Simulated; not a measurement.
## Single-point calculation of Ni3Si

- system: Ni3Si (Pm-3m, 4 atoms in the cell)
- method: DFT, PBEsol, plane waves, PAW, no spin polarisation

The structure derives from an entry of the Crystallography Open Database. Figures and captions count atoms from 1; the log counts them from 0 in places.

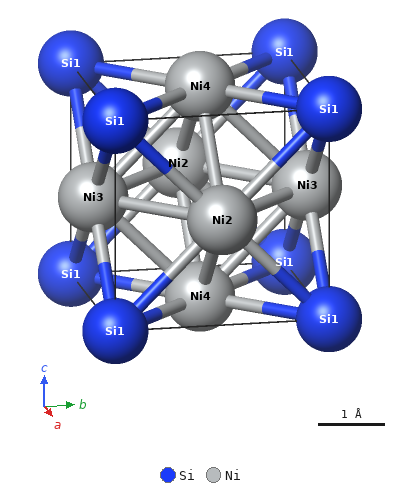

Figure 1. The structure as given in the input (ball-and-stick view of the cell of the calculation, seen slightly off an axis; atoms are numbered from 1 in the order of the input). Near neighbours in the crystal (not all of them lie inside the picture): Si has 12 Ni at 2.37 Å; Ni has 8 Ni at 2.37 Å and 4 Si at 2.37 Å.

## The input
```yaml
crystal:
  lattice:
    - [3.3574083852, 0.0, 0.0]
    - [0.0, 3.3574083852, 0.0]
    - [0.0, 0.0, 3.3574083852]
  atoms:
    - { symbol: Si, position: [0.0, 0.0, 0.0] }
    - { symbol: Ni, position: [0.0, 0.5, 0.5] }
    - { symbol: Ni, position: [0.5, 0.0, 0.5] }
    - { symbol: Ni, position: [0.5, 0.5, 0.0] }
basis:
  ecutwfc: 420
kpoints:
  mp_grid: { grid: [16, 16, 16] }
hamiltonian:
  xc: pbesol
scf:
  occupations: { method: gaussian, width: 0.1 }
  algorithm: density_mixing
  mixing: { algorithm: msr1, beta: 0.1, ndim: 8 }
output:
  forces: true
  eigenvalues: true
  stress: true
```

Machine: 1 thread of Arm Neoverse V1, 24 GiB of memory available, shared host.

Command:
```bash
dft run input.yaml --threads 1 --pin off --max-ram 2560MiB --backend cpu --events-out ev --progress --plain --runs-dir out
```

## The program's output
```
Engine: dft, aarch64-unknown-linux-gnu
Pseudopotentials: kind: paw
Pseudopotential: Si, paw, valence charge 4, recommended cutoff 420 eV (normal), Si.paw
Pseudopotential: Ni, paw, valence charge 18, recommended cutoff 420 eV (normal), Ni.paw
Functional definition: PBEsol
  exchange = pbesol_x
  correlation = pbesol_c
Crystal: 4 atoms, lattice volume = 37.845 Å³
Basis set: ecut = 420 eV, 739 PW (Γ), exchange–correlation on 48×48×48 points (8 copies of the dense FFT grid, shifted against one another)
Bands: 35, of which v1, the nominal top of the filled ones, is band 29 counted from 1 (28 counted from 0)
Symmetry: 48 space group operations
Space group: Pm-3m (ITA 221), of the structure as read, at distance tolerance 3.4e-5 Å
k-points: 165 of 4096
Non-local potential: Si, projectors of the file, l = 0: 2, l = 1: 2, l = 2: 2
Non-local potential: Ni, projectors of the file, l = 0: 3, l = 1: 2, l = 2: 3, l = 3: 1
PAW form: soft (Blöchl's): semilocal exchange-correlation on the pseudo side does not see the compensation charge
PAW frozen core: Si, regenerated for the run's functional, and the local potential with it (the file was generated under x = pbe(κ = 0.804, μ = 0.2195149727645171), c = pbe(β = 0.06672455060314922))
PAW frozen core: Ni, regenerated for the run's functional, and the local potential with it (the file was generated under x = pbe(κ = 0.804, μ = 0.2195149727645171), c = pbe(β = 0.06672455060314922))
PAW one-centre angular grid: Si, 110 points (default); XC on 64 Gauss nodes
PAW one-centre angular grid: Ni, 590 points (default); XC on 64 Gauss nodes
Initial density: superposition of atomic densities (neutral atoms: chi_scale 0, normalization atom), corrected by the library's trained network
Initial wavefunctions: pseudopotential atomic-orbital guess
Functional: x = pbesol(κ = 0.804, μ = 0.12345679012345678), c = pbesol(β = 0.046)
SCF iter   1: F=—  HF=-18038.277546 eV  |F-HF|=—  |Δ(HF+E_count)|=         —  Δρ=2.37e-2  dr2=1.07e-1  ethr=1.77e-3  ⟨swp⟩=5.3  Hψ=20840  notcnv=0
preconditioner: auto → Kerker (q_TF=auto, 2.930 Å⁻¹)  [metal: Δε(μ)=0.018 eV  Ē_g=8.289 eV  σ=0.100 eV  W_gap=0.10  n_scr=18 (ndim 8)  ℏωp=35.2 eV  f_vac=0.001  D(μ)=1.85/eV (n_scr^D=18)]
SCF iter   2: F=—  HF=-18038.266820 eV  |F-HF|=—  |Δ(HF+E_count)|=   1.07e-2  Δρ=1.69e-2  dr2=5.38e-2  ethr=1.84e-4  ⟨swp⟩=2.0  Hψ=8734  notcnv=0
SCF iter   3: F=—  HF=-18038.257314 eV  |F-HF|=—  |Δ(HF+E_count)|=   9.51e-3  Δρ=3.07e-3  dr2=3.25e-3  ethr=9.28e-5  ⟨swp⟩=2.0  Hψ=8649  notcnv=0
SCF iter   4: F=—  HF=-18038.256076 eV  |F-HF|=—  |Δ(HF+E_count)|=   1.24e-3  Δρ=2.47e-3  dr2=1.29e-3  ethr=5.60e-6  ⟨swp⟩=2.0  Hψ=9675  notcnv=0
SCF iter   5: F=—  HF=-18038.255729 eV  |F-HF|=—  |Δ(HF+E_count)|=   3.47e-4  Δρ=6.40e-4  dr2=1.28e-4  ethr=2.23e-6  ⟨swp⟩=2.0  Hψ=8240  notcnv=0
SCF iter   6: F=—  HF=-18038.255702 eV  |F-HF|=—  |Δ(HF+E_count)|=   2.69e-5  Δρ=4.85e-5  dr2=9.58e-7  ethr=2.21e-7  ⟨swp⟩=2.2  Hψ=8104  notcnv=0
SCF iter   7: F=—  HF=-18038.255701 eV  |F-HF|=—  |Δ(HF+E_count)|=   7.84e-7  Δρ=8.45e-5  dr2=1.54e-6  ethr=1.72e-10  ⟨swp⟩=9.2  Hψ=31784  notcnv=0
SCF iter   8: F=-18038.255701 eV  HF=-18038.255701 eV  |F-HF|=3.84e-8  |Δ(HF+E_count)|=   1.36e-7  Δρ=1.45e-5  dr2=4.06e-8  ethr=1.72e-10  ⟨swp⟩=4.3  Hψ=25710  notcnv=0
SCF 1 converged in 8 iterations: F = -18038.255701 eV  dr2 = 4.06e-8
  greatest PAW one-centre occupation: 1.001 electrons in one spin orbital (limit 2), on the Ni atom at site 2 (counted from 0), in its partial waves of l = 1
```

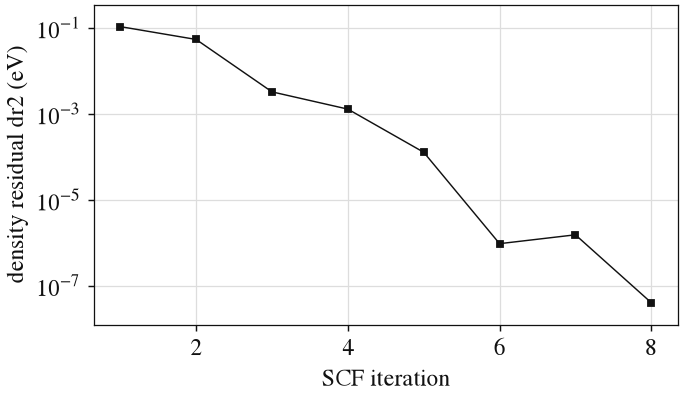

Figure 2. Convergence of the self-consistent field: density residual dr2 against the SCF iteration. The residual falls almost steadily, with no more than small rises.

```
SCF converged after 8 iterations
Free energy (F): -18038.255701 eV
Harris-Foulkes:  -18038.255701 eV  (|F-HF|=3.84e-8)
Internal energy: -18038.246668 eV  (E = F + TS)
E sigma→0 (E₀):  -18038.251185 eV
Entropy (-TS):   -0.009033 eV (-2.258 meV/atom)
Fermi energy:    20.365024 eV
--- Per-component energies (eV) ---
  E_band       = -697.737279
  E_kinetic    = 909.757407
  E_local      = -11020.406033  (includes V_loc(G=0)·N_el)
  E_nonlocal   = 1932.205408
  E_hartree    = 4719.146084
  E_xc         = -317.821310
  E_vxc        = -387.687417  (∫ρ·V_xc dr)
  E_paw        = -5282.217275  (= ΣΔE_a)
  E_vpaw       = -1569.923446  (= ΣTr[D̂ρ^β])
  E_aug_tail   = 0.001619  (compensation charges beyond the density's cutoff)
  E_ewald      = -8979.535996
  E_core_change = 0.623427  (= ΣΔE_core)
  E_smearing   = -0.009033  (= −TS)
  E_closure    = 0.000000  (closes the sum)
  Σ components = -18038.255701   (vs F -18038.255701, Δ=0.00e0)
--- Forces (eV/Å), atoms counted from 1 ---
  atom   1  Si     0.00000000     0.00000000     0.00000000
  atom   2  Ni     0.00000000     0.00000000     0.00000000
  atom   3  Ni     0.00000000    -0.00000000     0.00000000
  atom   4  Ni     0.00000000     0.00000000    -0.00000000
  max |Σ_I F_I| component: 2.10e-28 eV/Å
--- Stress (GPa, compression-positive) ---
       27.137861       0.000000       0.000000
        0.000000      27.137861       0.000000
        0.000000       0.000000      27.137861
  P = ⅓ Tr σ = 27.1379 GPa (271.379 kbar)
--- Band table (eV; the first three rows and the last of 165) ---
  k-point 0: bands = ["-82.8218", "-82.7571", "-82.7571", "-43.4791", "-43.4791", "-43.4791", "-43.3760", "-43.3760", "-43.3760", "-43.1636", "-43.1636", "-43.1636", "7.2929", "14.5084", "15.4057", "15.4057", "16.0235", "16.0235", "16.0235", "18.4763", "18.4763", "18.4763", "19.2698", "19.2698", "19.2698", "19.6272", "19.6272", "20.0349", "20.4162", "20.4162", "20.4162", "26.4590", "27.2995", "27.2995", "31.8504"]
  k-point 1: bands = ["-82.8213", "-82.7576", "-82.7571", "-43.4779", "-43.4779", "-43.4774", "-43.3764", "-43.3764", "-43.3762", "-43.1656", "-43.1644", "-43.1644", "7.3442", "14.5268", "15.3417", "15.4442", "16.0225", "16.0225", "16.0396", "18.3576", "18.3576", "18.4577", "19.0986", "19.3361", "19.3361", "19.6284", "19.6430", "20.0111", "20.4162", "20.5088", "20.5088", "26.5667", "27.2799", "27.4492", "31.6954"]
  k-point 2: bands = ["-82.8196", "-82.7593", "-82.7571", "-43.4742", "-43.4742", "-43.4722", "-43.3776", "-43.3776", "-43.3765", "-43.1717", "-43.1670", "-43.1670", "7.4973", "14.5528", "15.1634", "15.5571", "16.0180", "16.0180", "16.0872", "18.1310", "18.1310", "18.4034", "18.7517", "19.3902", "19.3902", "19.6098", "19.6306", "19.9409", "20.4164", "20.8073", "20.8073", "26.6942", "27.2224", "28.0000", "31.1531"]
  k-point 164: bands = ["-82.7784", "-82.7784", "-82.7784", "-43.5087", "-43.5087", "-43.5087", "-43.4449", "-43.2894", "-43.2894", "-43.2894", "-43.1210", "-43.1210", "11.4168", "15.2605", "15.2605", "15.2605", "16.0693", "16.0693", "16.0693", "17.6679", "17.6679", "17.6679", "18.5967", "18.5967", "18.5967", "18.8603", "18.8603", "19.5651", "20.1308", "20.1308", "20.1308", "22.2239", "24.9433", "24.9433", "24.9433"]
```

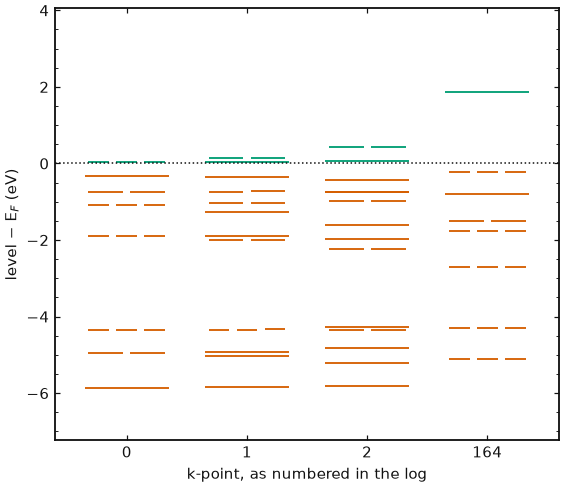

Figure 3. Kohn–Sham levels near the Fermi level (dotted) at the few k-points that the log prints; levels within 0.02 eV of each other stand side by side. The system is metallic on the full mesh.

## Summary

```csv
quantity,value
outcome,converged
space group (tolerance 0.01 Å),Pm-3m (221)
electrons treated,58
free energy,−18038.2557 eV
Fermi energy,20.365 eV
gap on the k-point mesh,none (metallic)
pressure,27.14 GPa
largest force (length of the vector),under 0.001 eV/Å
wall time,14 s
peak memory,0.43 GiB
```

Settings chosen away from the usual ones: scf.algorithm set to density_mixing; scf.mixing.algorithm set to msr1; scf.mixing.beta set to 0.1; scf.mixing.ndim set to 8. The run has no spin polarisation, so a magnetic state may lie lower. The cell is under a pressure of 27 GPa at this level, so it is not at its equilibrium volume.
